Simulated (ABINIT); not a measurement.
**Run report: SnSeS, dielectric calculation (part 1 of 3)**

SnSeS (P3m1, 3 atoms in the cell), computed with Kohn-Sham DFT of a periodic cell, PBEsol, PseudoDojo NC SR PBEsol v0.4.1 standard, no spin polarisation (ABINIT 10.8.3).

The structure derives from a Materials Project entry.

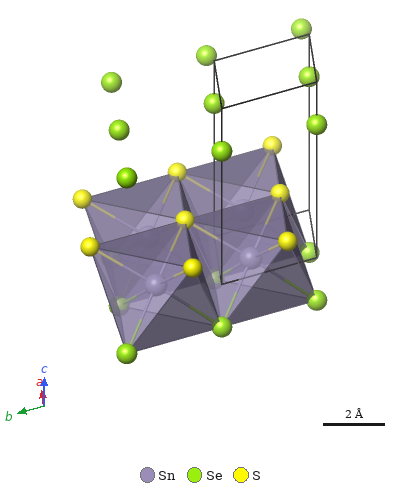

*The structure as given in the input (polyhedral view of the cell of the calculation, repeated 2 × 2 × 1, seen at an oblique angle; polyhedra are completed across the faces of the cell). An atom can appear more than once, as a periodic image.*

## Input
```
# Datasets
ndtset 3

# Pseudopotentials
pp_dirpath "./"
pseudos "Sn.upf, Se.upf, S.upf"

# Structure
acell 3.76020271 3.76020271 6.36402501 Angstrom
rprim
     1.0000000000     0.0000000000     0.0000000000
    -0.5000000000     0.8660254038     0.0000000000
     0.0000000000     0.0000000000     1.0000000000
ntypat 3
znucl 50 34 16
natom 3
typat 1 2 3
xred
            1/3            2/3   0.0076460600
            0.0            0.0   0.7577104000
            2/3            1/3   0.2346445400

# Plane-wave basis
ecut 43.0

# k points
ngkpt 4 4 2
nshiftk 1
shiftk 0.0 0.0 0.5

# Exchange and correlation
ixc -116133

# Bands and occupations
nband 18
occopt 1

# SCF cycle
nstep 80
diemac 6.0

# Output
prteig 0
prtebands 0
prtwf 0
prtden 0
prtpot 0

# Dataset 1: ground state
kptopt1 1
tolvrs1 1.0e-15
prtwf1 1

# Dataset 2: derivatives of the wave functions by k
iscf2 -3
rfelfd2 2
rfdir2 1 1 1
getwfk2 1
kptopt2 2
nqpt2 1
qpt2 0.0 0.0 0.0
tolwfr2 1.0e-18
prtwf2 1

# Dataset 3: response at q = 0 to electric field
rfelfd3 3
rfdir3 1 1 1
getwfk3 1
getddk3 2
kptopt3 2
nqpt3 1
qpt3 0.0 0.0 0.0
tolvrs3 1.0e-8
```

## File mrgddb.in
```
merged_DDB
SnSeS
2
runo_DS1_DDB
runo_DS3_DDB
```

## File anaddb.abi
```
ddb_filepath "merged_DDB"
output_file "anaddb.abo"
outdata_prefix "ana"
asr 1
chneut 1
dipdip 1
dieflag 2
enunit 0
```

Run on 1 thread of AMD EPYC (Zen 3), 32 GiB of memory available, shared host.

Launched with:
```bash
abinit run.abi > log 2>&1
mrgddb < mrgddb.in > mrgddb.log 2>&1
anaddb anaddb.abi > anaddb.log 2>&1
```

## Output
```
.Version 10.8.3 of ABINIT
 DATASET    1 : space group P3 m 1 (#156); Bravais hP (primitive hexag.)
================================================================================
 Values of the parameters that define the memory need for DATASET  1.
     intxc =       0    ionmov =       0      iscf =       7    lmnmax =       6
     lnmax =       6     mgfft =      72  mpssoang =       3    mqgrid =    3551
     natom =       3  nloc_mem =       1    nspden =       1   nspinor =       1
    nsppol =       1      nsym =       6    n1xccc =    2501    ntypat =       3
    occopt =       1   xclevel =       2
       mpw =        7134          nfft =      145800          nkpt =           5
================================================================================
================================================================================

 DATASET    2 : space group P3 m 1 (#156); Bravais hP (primitive hexag.)
================================================================================
 Values of the parameters that define the memory need for DATASET  2 (RF).
     intxc =       0      iscf =      -3    lmnmax =       6     lnmax =       6
     mgfft =      72  mpssoang =       3    mqgrid =    3551     natom =       3
  nloc_mem =       1    nspden =       1   nspinor =       1    nsppol =       1
      nsym =       6    n1xccc =    2501    ntypat =       3    occopt =       1
   xclevel =       2
      nfft =      145800          nkpt =          16
================================================================================
================================================================================

 DATASET    3 : space group P3 m 1 (#156); Bravais hP (primitive hexag.)
================================================================================
 Values of the parameters that define the memory need for DATASET  3 (RF).
     intxc =       0      iscf =       7    lmnmax =       6     lnmax =       6
     mgfft =      72  mpssoang =       3    mqgrid =    3551     natom =       3
  nloc_mem =       1    nspden =       1   nspinor =       1    nsppol =       1
      nsym =       6    n1xccc =    2501    ntypat =       3    occopt =       1
   xclevel =       2
      nfft =      145800          nkpt =          16
================================================================================
================================================================================

--------------------------------------------------------------------------------
------------- Echo of variables that govern the present computation ------------
--------------------------------------------------------------------------------
 -outvars: echo values of preprocessed input variables --------
            acell      7.1057532998E+00  7.1057532998E+00  1.2026264327E+01 Bohr
              amu      1.18710000E+02  7.89600000E+01  3.20660000E+01
           diemac      6.00000000E+00
             ecut      4.30000000E+01 Hartree
           getddk1          0
           getddk2          0
           getddk3          2
           getwfk1          0
           getwfk2          1
           getwfk3          1
             iscf1          7
             iscf2         -3
             iscf3          7
              ixc     -116133
           jdtset        1    2    3
           kptopt1          1
           kptopt2          2
           kptopt3          2
         kptrlatt        4    0    0      0    4    0      0    0    2
          kptrlen      2.40525287E+01
            natom           3
            nband1         18
            nband2         18
            nband3         18
           ndtset           3
            ngfft          45      45      72
             nkpt1          5
             nkpt2         16
             nkpt3         16
             nqpt1          0
             nqpt2          1
             nqpt3          1
            nstep          80
             nsym           6
           ntypat           3
        optdriver1          0
        optdriver2          1
        optdriver3          1
           prtden           0
        prtebands           0
           prteig           0
            prtwf1          1
            prtwf2          1
            prtwf3          0
           rfelfd1          0
           rfelfd2          2
           rfelfd3          3
            rprim      1.0000000000E+00  0.0000000000E+00  0.0000000000E+00
                      -5.0000000000E-01  8.6602540380E-01  0.0000000000E+00
                       0.0000000000E+00  0.0000000000E+00  1.0000000000E+00
           shiftk      0.00000000E+00  0.00000000E+00  5.00000000E-01
          spgroup         156
           tolvrs1     1.00000000E-15
           tolvrs2     0.00000000E+00
           tolvrs3     1.00000000E-08
           tolwfr1     0.00000000E+00
           tolwfr2     1.00000000E-18
           tolwfr3     0.00000000E+00
            typat      1  2  3
           xangst      8.7562360020E-18  2.1709540469E+00  4.8659717068E-02
                       0.0000000000E+00  0.0000000000E+00  4.8220879359E+00
                       1.8801013550E+00  1.0854770234E+00  1.4932837210E+00
            xcart      1.6546887938E-17  4.1025085805E+00  9.1953538623E-02
                       0.0000000000E+00  0.0000000000E+00  9.1124255540E+00
                       3.5528766499E+00  2.0512542903E+00  2.8218972610E+00
             xred      3.3333333333E-01  6.6666666667E-01  7.6460600000E-03
                       0.0000000000E+00  0.0000000000E+00  7.5771040000E-01
                       6.6666666667E-01  3.3333333333E-01  2.3464454000E-01
            znucl       50.00000   34.00000   16.00000

================================================================================

 chkinp: Checking input parameters for consistency, jdtset=   1.

 chkinp: Checking input parameters for consistency, jdtset=   2.

 chkinp: Checking input parameters for consistency, jdtset=   3.

================================================================================
== DATASET  1 ==================================================================

--- !DatasetInfo
iteration_state: {dtset: 1, }
dimensions: {natom: 3, nkpt: 5, mband: 18, nsppol: 1, nspinor: 1, nspden: 1, mpw: 7134, }
cutoff_energies: {ecut:  43.0, pawecutdg:  -1.0, }
electrons: {nelect:   3.60000000E+01, charge:   0.00000000E+00, occopt:   1.00000000E+00, tsmear:   1.00000000E-02, }
meta: {optdriver: 0, ionmov: 0, optcell: 0, iscf: 7, paral_kgb: 0, }
...

 Real(R)+Recip(G) space primitive vectors, cartesian coordinates (Bohr,Bohr^-1):
 R(1)=  7.1057533  0.0000000  0.0000000  G(1)=  0.1407310  0.0812511  0.0000000
 R(2)= -3.5528766  6.1537629  0.0000000  G(2)=  0.0000000  0.1625022  0.0000000
 R(3)=  0.0000000  0.0000000 12.0262643  G(3)=  0.0000000  0.0000000  0.0831513
 Unit cell volume ucvol=  5.2587391E+02 bohr^3
 Angles (23,13,12)=  9.00000000E+01  9.00000000E+01  1.20000000E+02 degrees

 getcut: wavevector=  0.0000  0.0000  0.0000  ngfft=  45  45  72
         ecut(hartree)=     43.000   => boxcut(ratio)=   2.02816

--- Pseudopotential description ------------------------------------------------
- pspini: atom type   1  psp file is ./Sn.upf
  50.00000  14.00000  180301                  znucl, zion, pspdat
12 -116133 2 -1 1628                          pspcod,pspxc,lmax,lloc,mmax
     nproj     2     2     2

- pspini: atom type   2  psp file is ./Se.upf
  34.00000  16.00000  180301                  znucl, zion, pspdat
12 -116133 2 -1 1198                          pspcod,pspxc,lmax,lloc,mmax
     nproj     2     2     2

- pspini: atom type   3  psp file is ./S.upf
  16.00000   6.00000  180301                  znucl, zion, pspdat
12 -116133 2 -1 1146                          pspcod,pspxc,lmax,lloc,mmax
     nproj     2     2     2

   2.53234380E+03                                ecore*ucvol(ha*bohr**3)
--------------------------------------------------------------------------------

================================================================================

--- !BeginCycle
iteration_state: {dtset: 1, }
solver: {iscf: 7, nstep: 80, nline: 4, wfoptalg: 0, }
tolerances: {tolvrs: 1.00E-15, }
...

     iter   Etot(hartree)      deltaE(h)  residm     vres2
 ETOT  1  -206.44585108490    -2.064E+02 1.181E+00 2.026E+03
 ETOT  2  -210.48254193952    -4.037E+00 4.037E-02 5.210E+03
 ETOT  3  -210.76321578669    -2.807E-01 3.474E-03 3.086E+02
 ETOT  4  -210.77706619839    -1.385E-02 4.948E-04 2.482E+02
 ETOT  5  -210.78811712773    -1.105E-02 5.565E-05 6.095E+01
 ETOT  6  -210.79221676234    -4.100E-03 5.386E-05 2.961E-01
 ETOT  7  -210.79222484655    -8.084E-06 5.427E-06 2.884E-01
 ETOT  8  -210.79224106252    -1.622E-05 3.872E-07 2.240E-02
 ETOT  9  -210.79224249786    -1.435E-06 1.115E-07 7.458E-04
 ETOT 10  -210.79224258045    -8.259E-08 9.965E-09 2.301E-05
 ETOT 11  -210.79224258558    -5.131E-09 2.954E-09 5.870E-06
 ETOT 12  -210.79224258656    -9.801E-10 2.707E-10 1.101E-06
 ETOT 13  -210.79224258677    -2.061E-10 1.102E-10 2.395E-09
 ETOT 14  -210.79224258680    -2.731E-11 1.163E-11 5.694E-08
 ETOT 15  -210.79224258680    -5.741E-12 4.501E-12 2.146E-09
 ETOT 16  -210.79224258680    -1.762E-12 5.734E-13 1.993E-09
 ETOT 17  -210.79224258680     7.105E-13 1.855E-13 1.783E-11
 ETOT 18  -210.79224258680     1.563E-12 2.878E-14 9.289E-11
 ETOT 19  -210.79224258680     1.762E-12 8.167E-15 5.011E-12
 ETOT 20  -210.79224258680    -2.728E-12 1.473E-15 5.352E-12
 ETOT 21  -210.79224258681    -1.990E-12 3.479E-16 1.394E-13
 ETOT 22  -210.79224258680     2.387E-12 7.636E-17 3.928E-13
 ETOT 23  -210.79224258681    -2.501E-12 1.503E-17 7.137E-15
 ETOT 24  -210.79224258680     3.240E-12 4.021E-18 2.486E-14
 ETOT 25  -210.79224258680    -1.222E-12 6.273E-19 8.158E-16

 At SCF step   25       vres2   =  8.16E-16 < tolvrs=  1.00E-15 =>converged.

 Cartesian components of stress tensor (hartree/bohr^3)
  sigma(1 1)=  2.25701814E-06  sigma(3 2)=  0.00000000E+00
  sigma(2 2)=  2.25701781E-06  sigma(3 1)=  0.00000000E+00
  sigma(3 3)=  7.22525372E-06  sigma(2 1)=  0.00000000E+00

--- !ResultsGS
iteration_state: {dtset: 1, }
comment   : Summary of ground state results
lattice_vectors:
- [  7.1057533,   0.0000000,   0.0000000, ]
- [ -3.5528766,   6.1537629,   0.0000000, ]
- [  0.0000000,   0.0000000,  12.0262643, ]
lattice_lengths: [   7.10575,    7.10575,   12.02626, ]
lattice_angles: [ 90.000,  90.000, 120.000, ] # degrees, (23, 13, 12)
lattice_volume:   5.2587391E+02
convergence: {deltae: -1.222E-12, res2:  8.158E-16, residm:  6.273E-19, diffor: null, }
etotal    :  -2.10792243E+02
entropy   :   0.00000000E+00
fermie    :   1.10081239E-01
cartesian_stress_tensor: # hartree/bohr^3
- [  2.25701814E-06,   0.00000000E+00,   0.00000000E+00, ]
- [  0.00000000E+00,   2.25701781E-06,   0.00000000E+00, ]
- [  0.00000000E+00,   0.00000000E+00,   7.22525372E-06, ]
pressure_GPa:  -1.1513E-01
xred      :
- [  3.3333E-01,   6.6667E-01,   7.6461E-03, Sn]
- [  0.0000E+00,   0.0000E+00,   7.5771E-01, Se]
- [  6.6667E-01,   3.3333E-01,   2.3464E-01,  S]
cartesian_forces: # hartree/bohr
- [ -1.01050331E-28,  -2.91707180E-28,  -4.39268636E-04, ]
- [  5.05251657E-28,   5.83414361E-29,  -2.52286134E-04, ]
- [ -4.04201326E-28,   2.33365744E-28,   6.91554771E-04, ]
force_length_stats: {min:   2.52286134E-04, max:   6.91554771E-04, mean:   4.61036514E-04, }
...

 Integrated electronic density in atomic spheres:
```

The ABINIT run behind this (3 atoms in its input) took 9.2 min of wall time on one thread of AMD EPYC 7R43 (Zen 3). The machine was shared with other jobs.
